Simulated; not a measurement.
# Angle-resolved view of the (111) face of CsCl-type YCu (slab Y6Cu5), part 2 of 4

Aim: the bands that angle-resolved photoemission would see on the (111) face of CsCl-type YCu (slab Y6Cu5), and the vacuum level.

DFT, LDA, plane-wave PAW, default files, scalar-relativistic.

So far, work function, upper face (eV): step 3 (relaxing the atoms) 2.76.

## Step 4: Layer-resolved bands, DOS and potential

This is the main run. States are solved along the surface zone's path and weighed by where they lie along the normal, since photoemission sees the top layers.

input.yaml

```yaml
crystal:
  lattice:
    - [4.8905136848, 0.0, 0.0]
    - [2.4452568424, 4.2353090886, 0.0]
    - [0.0, 0.0, 25.9827192565]
  atoms:
    - { symbol: "Y", position: [1.0, 0.0, 0.6825896934] }
    - { symbol: Cu, position: [0.3333333333, 0.3333333333, 0.6459232457] }
    - { symbol: "Y", position: [0.6666666667, 0.6666666667, 0.6099737104] }
    - { symbol: Cu, position: [1.0, 0.0, 0.57684122] }
    - { symbol: "Y", position: [0.3333333333, 0.3333333333, 0.53842061] }
    - { symbol: Cu, position: [0.6666666667, 0.6666666667, 0.5] }
    - { symbol: "Y", position: [1.0, 0.0, 0.46157939] }
    - { symbol: Cu, position: [0.3333333333, 0.3333333333, 0.4228757809] }
    - { symbol: "Y", position: [0.6666666667, 0.6666666667, 0.3899212809] }
    - { symbol: Cu, position: [1.0, 0.0, 0.3540342003] }
    - { symbol: "Y", position: [0.3333333333, 0.3333333333, 0.317179666] }
kpoints:
  mp_grid: { grid: [12, 12, 1] }
scf:
  occupations: { method: fermi_dirac, width: 0.05 }
  n_extra_bands: 15
hamiltonian:
  xc: lda
  pseudopotentials: { kind: paw }
output:
  forces: true
  write_potential: true
  volumetric_format: []
  dos:
    projected: true
    de: 0.05
    e_range: [-30, 12]
    method: { smearing: { sigma: 0.15, scheme: gaussian } }
  eigenstates:
    kpoints:
      - [-0.33333333, 0.33333333, 0.0]
      - [-0.375, 0.3125, 0.0]
      - [-0.41666667, 0.29166667, 0.0]
      - [-0.45833333, 0.27083333, 0.0]
      - [0.5, 0.25, 0.0]
      - [0.45833333, 0.22916667, 0.0]
      # [... 30 more points ...]
      - [-0.375, 0.25, 0.0]
      - [-0.35416667, 0.29166667, 0.0]
    e_range: [-8.0, 4.0]
    unfold:
      supercell_matrix: [[1, 0, 0], [0, 1, 0], [0, 0, 1]]
      layers:
        axis: 3
        edges: [0.163231, 0.406398, 0.410702, 0.589067, 0.593407, 0.836538]
```

Run with:

```console
$ dft run input.yaml --threads 4 --pin off --max-ram 14336MiB --backend cpu --events-out ev --progress --plain --runs-dir out
```

Numbers of over 12 decimals in the logs are rounded to 6 here.

The log of the run:

```text
[...]
Crystal: 11 atoms, lattice volume = 538.176 Å³
Basis set: ecut = 420 eV, 10545 PW (Γ)
Bands: 96, of which v1, the nominal top of the filled ones, is band 81 counted from 1 (80 counted from 0)
Symmetry: 6 space group operations
[...]
k-points: 19 of 144 (time reversal used)
[...]
SCF iter   1: F=—  HF=-55251.049189 eV  |F-HF|=—  |Δ(HF+E_count)|=         —  Δρ=7.45e-3  dr2=5.30e-1  ethr=1.77e-3  ⟨swp⟩=7.5  Hψ=7045  notcnv=0  defer=3
[...]
SCF iter  11: F=-55250.991202 eV  HF=-55250.991202 eV  |F-HF|=6.72e-8  |Δ(HF+E_count)|=   3.08e-8  Δρ=4.30e-6  dr2=6.90e-8  ethr=6.21e-11  ⟨swp⟩=16.8  Hψ=12902  notcnv=0
SCF 1 converged in 11 iterations: F = -55250.991202 eV  dr2 = 6.90e-8
[...]
SCF converged after 11 iterations
Free energy (F): -55250.991202 eV
[...]
Internal energy: -55250.926754 eV  (E = F + TS)
E sigma→0 (E₀):  -55250.958978 eV
Entropy (-TS):   -0.064447 eV (-5.859 meV/atom)
Fermi energy:    3.778750 eV
[...]
--- Forces (eV/Å), atoms counted from 1 ---
  atom   1  Y      0.00000000    -0.00000000    -0.00111949
  atom   2  Cu     0.00000000    -0.00000000     0.04875661
  atom   3  Y     -0.00000000    -0.00000000    -0.05006806
  atom   4  Cu    -0.00000000     0.00000000    -0.01779398
  atom   5  Y      0.00000000    -0.00000000    -0.18963680
  atom   6  Cu    -0.00000000     0.00000000    -0.00228321
  atom   7  Y      0.00000000     0.00000000     0.17682818
  atom   8  Cu     0.00000000    -0.00000000     0.02405406
  atom   9  Y      0.00000000     0.00000000     0.05215591
  atom  10  Cu    -0.00000000    -0.00000000    -0.04845274
  atom  11  Y     -0.00000000     0.00000000     0.00748305
  max |Σ_I F_I| component: 7.65e-5 eV/Å
--- Band table (eV; the first three rows and the last of 19) ---
  k-point 0: bands = [... 77 lower, 2.8459, 2.8459, 3.8509, 3.8509, 3.9683, 4.0471, 4.1733, 4.1733, ... 11 higher]
  k-point 1: bands = [... 77 lower, 2.7802, 2.9044, 3.6457, 3.8859, 4.0630, 4.0757, 4.1684, 4.1710, ... 11 higher]
  k-point 2: bands = [... 77 lower, 2.7150, 3.0739, 3.3201, 3.8341, 3.9793, 4.0545, 4.1688, 4.1898, ... 11 higher]
  k-point 18: bands = [... 77 lower, 2.7470, 3.3380, 3.3395, 4.0192, 4.1084, 4.2079, 4.2085, 4.6491, ... 11 higher]
```

Wall time 1.8 min (4 threads of Arm Neoverse V2, shared host); peak memory 2.3 GiB; 7.3 min of CPU time.

Numbers from this step:

```yaml
free_energy: -55250.9912 eV
energy_at_zero_smearing: -55250.9590 eV
smearing_term_ts: 0.06445 eV
fermi_energy: 3.779 eV
share_of_occupied_states_in_no_projected_shell: 0.0105 of the occupied states in the window
dos_at_the_fermi_level: 8.250 states/eV/cell
work_function_upper_face: 2.752 eV
work_function_lower_face: 2.752 eV
```

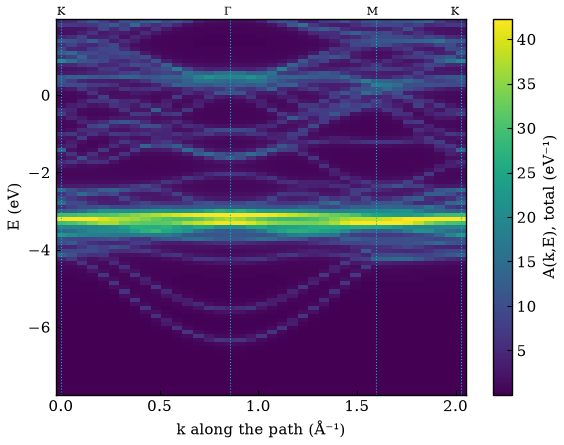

A(k,E), total over k along the path and E. Zero: Fermi level.

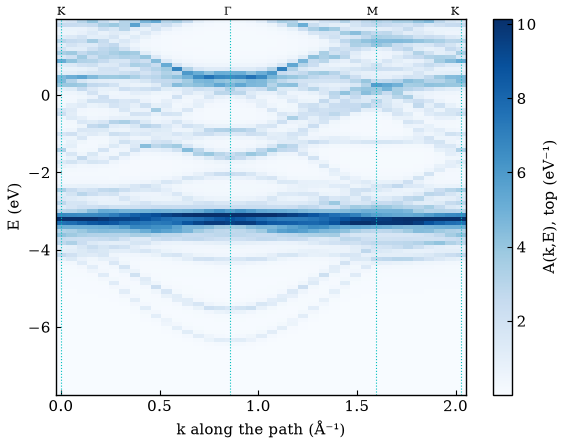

A(k,E), top over k along the path and E. Zero: Fermi level.

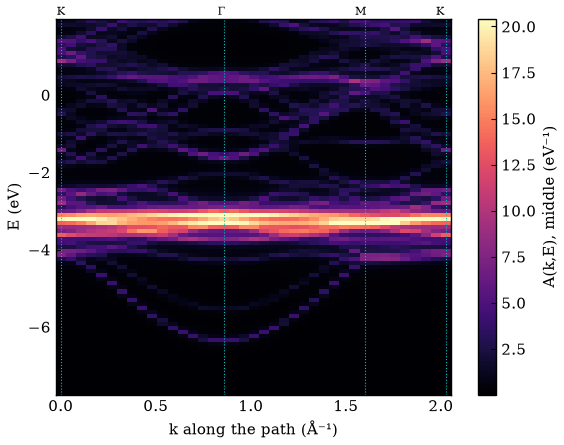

A(k,E), middle over k along the path and E. Zero: Fermi level.

Peaks of A(k,E) at the labelled points: for each region the eleven nearest the zero at most, each over 6 % of that point's highest, and the highest may be left out; weight and spread sum the levels within three half widths or 0.3 eV, so near peaks share levels. Peaks of the spectral function, the first 40 of 90 rows:

```
point  weight on  E (eV)  A (1/eV)  weight near the peak  rms spread of levels (eV)
    K      total   -1.78     6.835                     1                          0
    K      total   -1.42     13.12                     2                      0.001
    K      total   -1.04     6.699                     1                          0
    K      total   -0.44     13.05                     2                      0.001
    K      total    0.26     9.065                     4                      0.079
    K      total    0.34     10.82                     4                      0.079
    K      total    0.42     14.71                     4                      0.079
    K      total    0.88     19.47                     5                      0.115
    K      total    1.12     14.89                     6                      0.144
    K      total    1.22     9.531                     5                       0.14
    K      total    1.42     13.86                     3                       0.09
    K        top   -1.78      1.86                 0.275                          0
    K        top   -1.42     3.153                 0.478                      0.001
    K        top   -1.04     2.002                 0.302                          0
    K        top   -0.44     3.897                 0.596                      0.001
    K        top    0.26     3.876                 1.702                      0.078
    K        top    0.34     4.757                 1.702                      0.078
    K        top    0.42     5.982                 1.702                      0.078
    K        top    0.88     5.159                 1.398                      0.118
    K        top    1.12     4.296                 1.496                       0.13
    K        top    1.42     3.582                 0.618                      0.069
    K        top    1.84     2.809                 1.533                      0.093
    K     middle   -1.78     2.963                 0.428                          0
    K     middle   -1.42     6.584                 1.009                      0.001
    K     middle   -1.04      2.54                 0.373                          0
    K     middle   -0.44     4.994                 0.767                      0.001
    K     middle    0.42     2.612                 0.554                       0.08
    K     middle    0.88     8.874                 2.106                      0.111
    K     middle    1.12     5.885                 2.904                      0.155
    K     middle    1.24     6.249                 2.417                      0.129
    K     middle    1.42     6.301                 1.698                      0.095
    K     middle    1.84       1.9                 0.861                      0.099
    Γ      total   -2.06     6.969                     1                          0
    Γ      total    -1.6     16.73                     3                      0.022
    Γ      total   -0.94      12.8                     2                          0
    Γ      total    0.08     14.74                     4                      0.083
    Γ      total     0.2     11.66                     8                      0.147
    Γ      total    0.26     12.05                     8                      0.147
    Γ      total    0.42     23.64                     8                      0.124
    Γ      total    0.56     15.44                     7                      0.099
```

The DOS has structure finer than the step of the table below, so its rows give means over 2 eV, whole bins alone (the curve runs from -25.5 to 1.68 eV). Peaks (eV: height): total -23.5: 38.4, -22.4: 42.6, -3.2: 78.6, 0.5: 21.0; Cu 3d -3.2: 74.0; Y 4d -3.5: 3.62, 0.5: 17.6; Y 5s -4.1: 1.22, -3.5: 0.884, -1.2: 1.81, -0.6: 1.36; Cu 4s -4.1: 2.62, -2.5: 1.87, -1.1: 0.485.

* holds the states left over by the projection beside any projected weight of its own, shared among the starred shells. Table of DOS by E, zero at the Fermi level; means over each step; 7 of 8 lines; values in states/eV/cell:

```
E (eV)  total    Cu 3d    Y 4d    Y 5s   Cu 4s   Y 5p*   Cu 4p*
   -24   6.07  0.00738  0.0237  0.0118  0.0269       0   8.5e-5
   -22   11.9   0.0228  0.0825  0.0385  0.0577       0   2.8e-4
   -20      0        0       0       0       0       0        0
   -18      0        0       0       0       0       0        0
   -16      0        0       0       0       0       0        0
   -14      0        0       0       0       0       0        0
   -12      0        0       0       0       0       0        0
   -10      0        0       0       0       0       0        0
    -8      0        0       0       0       0       0        0
    -6  0.738  0.00881  0.0264   0.376   0.308  0.0177  0.00133
    -4   23.4     19.3    1.96   0.785    1.24   0.145   0.0266
    -2   8.37     4.61    2.02   0.868   0.677   0.120   0.0683
     0   11.0    0.633    8.17   0.846   0.248   0.620    0.481
```

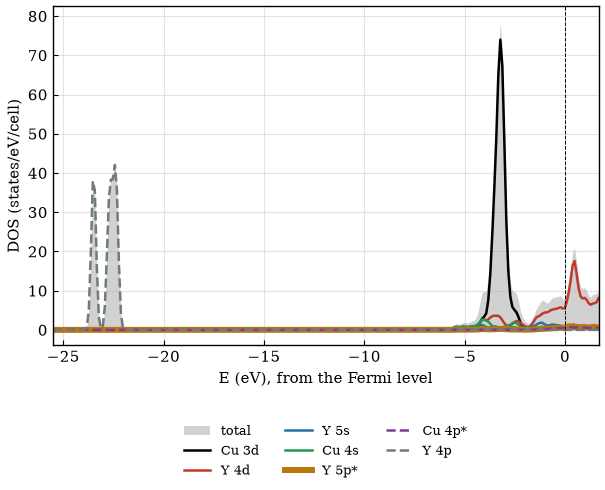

DOS against E.

Sums over each group's atoms; a table of it gives point samples, which can step over narrow peaks. DOS of the group against E, zero at the Fermi level; 7 of 18 lines; values in states/eV:

```
E (eV)  other layers: Cu 3d  layer 2: Cu 3d  middle: Cu 3d  other layers: Y 4d  middle: Y 4d  layer 1: Y 4d  layer 3: Y 4d
 -25.0                    0               0              0                   0             0              0              0
 -22.5               0.0434          0.0116         0.0196              0.0668         0.153         0.0383         0.0287
 -20.0                    0               0              0                   0             0              0              0
 -17.5                    0               0              0                   0             0              0              0
 -15.0                    0               0              0                   0             0              0              0
 -12.5                    0               0              0                   0             0              0              0
 -10.0                    0               0              0                   0             0              0              0
  -7.5                    0               0              0                   0             0              0              0
  -5.0               0.0311          0.0123         0.0133              0.0407        0.0483         0.0172         0.0234
  -2.5                 2.96           0.752           1.39               0.637         0.749          0.272          0.365
   0.0                0.341           0.111         0.0893                2.43          1.61           1.55          0.868
```

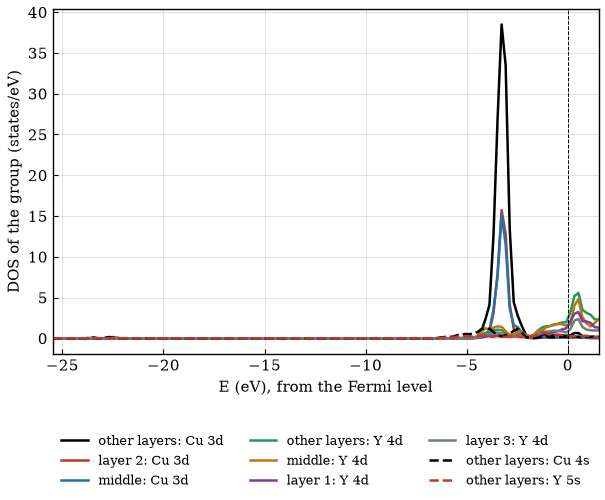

DOS of the group against E.

Simulated valence spectra by photon energy, shown to 13 eV, since a deeper line would dwarf them at some energies; the 100 % can be that line's tail at the edge; this run's widths, added to any smearing of the DOS itself: Gaussian 0.15 eV, Lorentzian 0.1 eV. Intensity against binding energy, zero at the Fermi level; values in % of the maximum within 13 eV:

```
binding energy (eV)  21.2 eV   60 eV  150 eV  1486.7 eV  9251.7 eV
                 -1    0.723  0.0900  0.0875      0.148      0.642
                  0     33.6    1.08   0.936       3.45       17.1
                  1     51.3    2.01    1.81       6.12       43.1
                  2     15.3    2.12    2.08       3.57       23.3
                  3     63.8    66.3    66.4       67.0       80.8
                  4     34.5    8.97    9.05       13.2       81.7
                  5     2.73   0.720   0.660       1.86       36.0
                  6    0.557   0.237   0.214      0.687       15.3
                  7    0.190  0.0944  0.0936      0.129      0.782
                  8    0.118  0.0585  0.0578     0.0827      0.429
                  9   0.0815  0.0402  0.0395     0.0625      0.343
                 10   0.0601  0.0297  0.0288     0.0524      0.318
                 11   0.0463  0.0232  0.0221     0.0477      0.323
                 12        -  0.0189  0.0176     0.0467      0.350
```

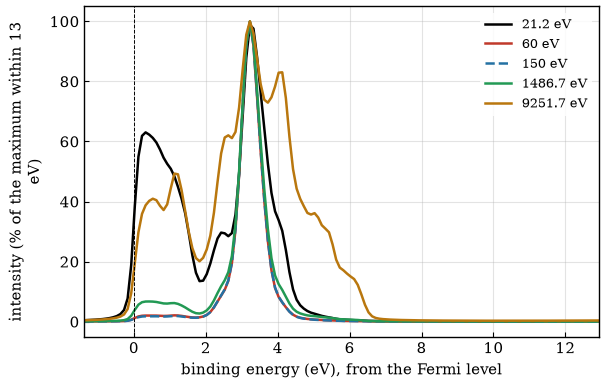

Intensity, plotted against binding energy.

Maxima picked by a test of local sharpness, so broad peaks and shoulders can be missing; peaks within 0.45 eV of a curve's cut are left out. Valence peaks, by row:

```
photon energy (eV)  binding energy (eV)  height (% of the maximum within 13 eV)  main shell  its share (%)
              21.2                 3.25                                     100       Cu 3d          64.32
              21.2                 2.45                                   29.83        Y 4d          79.25
              21.2                  0.3                                    63.1        Y 4d          98.01
                60                 23.5                                    18.2        Y 4p          99.46
                60                 22.5                                   12.77        Y 4p          98.69
                60                  3.2                                     100       Cu 3d          99.44
               150                 23.5                                   6.306        Y 4p          98.64
               150                 22.5                                   5.845        Y 4p          97.36
               150                  3.2                                     100       Cu 3d          99.58
              1487                 23.5                                   158.6        Y 4p          99.81
              1487                 22.5                                   193.8        Y 4p          99.73
              1487                  3.2                                     100       Cu 3d          96.55
              1487                  0.4                                   6.725        Y 4d          68.03
              9252                 23.5                                    1630        Y 4p          99.74
              9252                 22.5                                    2054        Y 4p           99.7
              9252                    5                                   36.16       Cu 4s          50.83
              9252                  4.1                                   84.06       Cu 4s          64.37
              9252                  3.2                                     100       Cu 3d          68.68
              9252                  2.6                                   62.26       Cu 4s          58.34
              9252                 1.15                                   50.03        Y 5s          67.67
              9252                 0.55                                   40.99        Y 5s          63.74
```

The planar mean, electrostatic potential oscillates, so the rows of the table below give means over windows of 2 Å about each position, cut where the curve ends. Its maxima inside the range that stand out by 2 % of the span (Å: eV): 9.2: -7.51, 10.1: -7.22, 12.0: -6.66, 13.0: -6.80, 14.0: -6.68, 15.9: -7.20, 16.7: -7.53. Its minima: 8.8: -8.10, 9.5: -7.90, 10.7: -8.56, 12.6: -7.28, 13.4: -7.28, 15.3: -8.55, 16.5: -7.90, 17.2: -8.14.

From the Fermi level. Table of planar mean, electrostatic potential by z; means over each step:

```
z (Å)  planar mean, electrostatic potential (eV)
    0                                       2.75
    2                                       2.75
    4                                       2.74
    6                                       2.36
    8                                      -4.51
   10                                      -7.82
   12                                      -7.14
   14                                      -7.17
   16                                      -7.82
   18                                      -4.42
   20                                       2.38
   22                                       2.75
   24                                       2.75
```

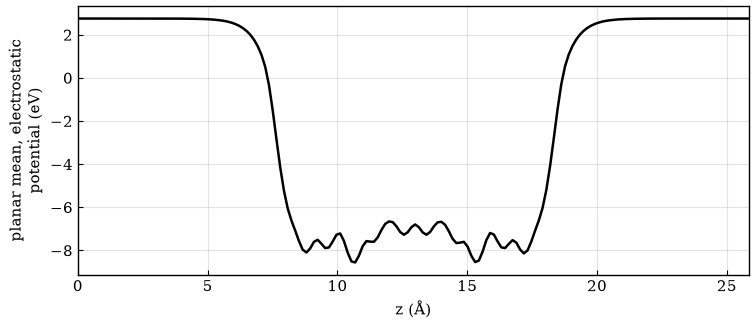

Planar mean, electrostatic potential against z.

The intensity has structure finer than the step of the table below, so its rows give means over 2.5 eV, whole bins alone (the curve runs from -25.5 to 1.38 eV). Peaks (eV: height): Y L-beta2 -0.72: 99.9; Cu L-alpha -3.23: 99.8.

Shapes are the site's partial DOS without matrix elements, which overweights lines from ligand s bands. Intensity against emission energy less the core level's binding energy, zero at the Fermi level; means over each step; values in % of the unpolarised maximum:

```
emission energy less the core level's binding energy (eV)  Y L-beta2  Cu L-alpha
                                                    -22.5       2.26       0.100
                                                    -20.0      0.681      0.0530
                                                    -17.5      0.578      0.0695
                                                    -15.0      0.756       0.102
                                                    -12.5       1.15       0.165
                                                    -10.0       2.05       0.316
                                                     -7.5       5.07       0.857
                                                     -5.0       30.2        11.9
                                                     -2.5       72.2        45.0
                                                      0.0       67.4        2.42
```

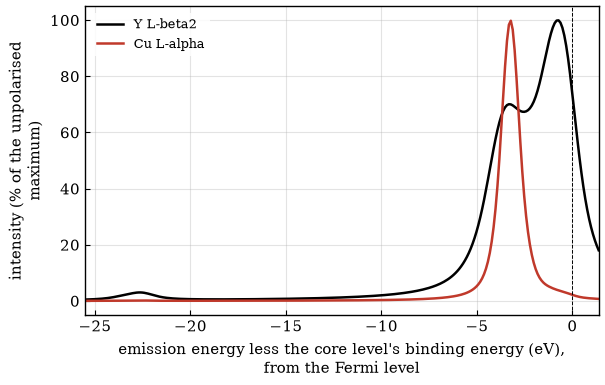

Intensity against emission energy less the core level's binding energy.

The spectra weight each projected shell by its atomic cross section (Dirac–Hartree–Slater) and angular factor, for linear light with the analyser at 0° from the polarisation. Broadening, on top of any smearing of the DOS itself: a Gaussian of 0.15 eV and a Lorentzian of 0.1 eV plus 0 times the binding energy (full widths), Fermi edge at 300 K. Each atom is damped by exp[−depth/(λ cos θ)], θ = 45° from the normal, λ from the universal curve. Curves are cut 10 eV under the photon energy, above any shell that the free atom's threshold puts out of reach, or at the lower edge of the window: 11.2 eV at 21.2 eV, 25.6 eV at 60 eV, 25.6 eV at 150 eV, 25.6 eV at 1486.7 eV and 25.6 eV at 9251.7 eV. A star in tables and legends marks shells that hold the states left over by the projection (1.1 % of the filled ones), a stand-in for orbitals that the files don't project on. Dipole terms alone, which is rough above 3 keV; no background, satellites or final-state effects.

How the area divides among the shells (%):

```
shell  21.2 eV  60 eV  150 eV  1486.7 eV  9251.7 eV
 Y 5s      0.4    0.6     0.3        1.1        4.7
 Y 4p      0.0   16.6     7.4       67.2       87.3
 Y 4d     74.5    2.2     1.9        4.0        0.7
Cu 4s      0.3    0.5     0.4        1.4        4.9
Cu 3d     24.5   80.1    90.0       26.2        2.3
```

Regions along c: top from 15.4 to 21.7 Å, middle from 10.7 to 15.3 Å.

States with weight above 0.08 nearest the zero at Γ of the zone, within the window kept, -6.4 to 2.0 eV (levels that the program groups as degenerate share a row):

```
E (eV)  weight, total  weight, top  weight, middle
 -2.06           1.00         0.37            0.24
 -1.61           2.00         0.44            1.08
 -1.56           1.00         0.32            0.35
 -0.93           2.00         0.69            0.56
  0.07           2.00         0.50            0.98
  0.19           1.00         0.45            0.05
  0.27           1.00         0.47            0.06
  0.40           2.00         0.36            1.23
  0.44           2.00         0.83            0.31
  0.57           2.00         0.63            0.70
```

The largest force component on a free atom is 0.052 eV/Å, a little over the usual target of 0.03 eV/Å. At the Fermi level the DOS is 8.25 states/eV a cell, and on the broadened curves Y 4d holds 70 % of the total there.

[end of part 2 of 4]

[Logs are printed without paths, hosts, clocks, repeated set-up lines and the standing remarks that a program may print on its own settings, such as how far it seeks lower states.]

[Hosts, paths, dates, database ids (printed as entryN), source tags and the programs' standing remarks are cut or masked in the printed files.]

[Maps of the electrostatic potential energy from the program leave out the sawtooth potential of an applied field or a dipole correction, so their vacuum need not be flat; work functions include it.]
